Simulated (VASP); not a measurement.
## Co3Sn2S2: energy above the lowest point against volume scale, fitted and tested on a withheld row

System: Co3Sn2S2, 3 Co, 2 Sn and 2 S in the cell, space group R-3m. From the study “Co3Sn2S2: structure and properties in VASP”.

Method: r2SCAN, spin-polarised from a ferromagnetic start; plane waves and PAW (Co, Sn_d, S) (VASP 6.6.1). Settings shared by all rows: PAW datasets (Co, Sn_d, S), PAW release PBE 64, 5×5×5 k-mesh, ENCUT 400 eV, ISMEAR 0, SIGMA 0.05 eV, starting moments 0.428 0.428 0.428 -0.046 -0.058 -0.011 -0.011 μB. The run is spin-polarised, with a total moment of 1.00 μB a cell. Spin-orbit coupling is left out, and with elements this heavy it would split and shift bands near the Fermi level. Only the typed magnetic starts were tried, so the magnetic ground state may differ and with it the other results. Modes at Γ alone can't show that the crystal is stable at other wave vectors. No search among competing phases was made, and a listed structure need not be the one stable at ambient conditions. All values are for a static lattice at zero temperature.

The table, with one value held back:

```csv
volume scale,energy above the lowest point (meV/atom)
0.94,27.92
0.96,12.21
0.98,3.15
1,0.00
1.02,2.19
1.04,?
1.06,19.98
```

Q: Choose a law, fit it, and give the withheld energy above the lowest point (volume scale = 1.04).

**Law.** Energy against volume follows the Birch–Murnaghan form, which is a polynomial in the Eulerian strain: third order, a cubic in t = (V/1)^(−2/3) − 1. In symbols, E = c0 + c1 t + c2 t² + c3 t³, with energy above the lowest point in meV/atom.

**Fit.** Least squares on 6 rows gives c0 = 0.025387, c1 = 28.8521, c2 = 14762 and c3 = 6747.99.

```csv
volume scale,t,computed,fit,computed − fit
0.94,0.042113,27.92,27.925,-0.005
0.96,0.027588,12.21,12.199,0.011
0.98,0.01356,3.15,3.148,0.002
1,0,0.00,0.025,-0.025
1.02,-0.013115,2.19,2.171,0.019
1.06,-0.038101,19.98,19.983,-0.003
```

The slope vanishes at t = -9.78e-4, so the minimum lies at V = 1 × (1 + t)^(−3/2) = 1.001.

Shape and fractional positions are held, so this modulus can lie above that of a cell free to relax.

**Prediction.** At volume scale = 1.04, t = -0.025808, so the law predicts 8.997 meV/atom. The computed value is 9.00 meV/atom, within one unit of its last digit of the prediction. The row lies between fitted rows, so this is an interpolation. The miss is of the size of the rounding of the printed values.

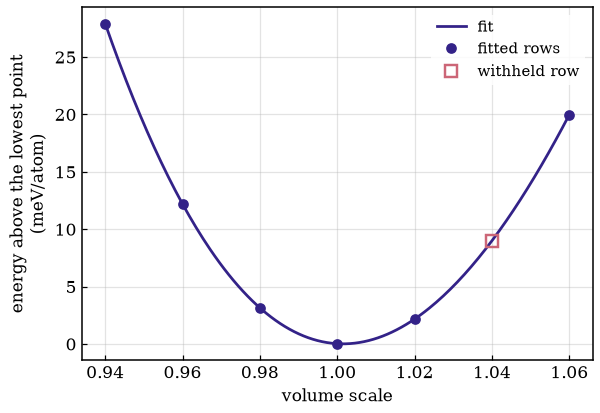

The rows, the fitted law and the withheld row.

Wall times in the study that this comes from, which may hold more runs than are used here (VASP, SCF, r2SCAN, spin-polarised, Co3Sn2S2, 7 atoms, k-mesh 5×5×5, cutoff 400 eV): 7 runs, 71 to 85 s each, on 4 MPI ranks of Intel Xeon 6975P-C (Granite Rapids), shared host.

[Lines on the potential files, build, host, timing and source positions are cut from VASP's logs without a mark.]

[Logs are printed without paths, hosts, clocks, repeated set-up lines and the standing remarks that a program may print on its own settings, such as how far it seeks lower states.]

[Hosts, paths, dates, database ids (printed as entryN), source tags and the programs' standing remarks are cut or masked in the printed files.]

[A measured line is paired with the nearest computed mode of its activity, which favours agreement.]

[In band tables of VASP the shares of atoms and orbitals are scaled to a sum of 1 inside the atoms' spheres.]
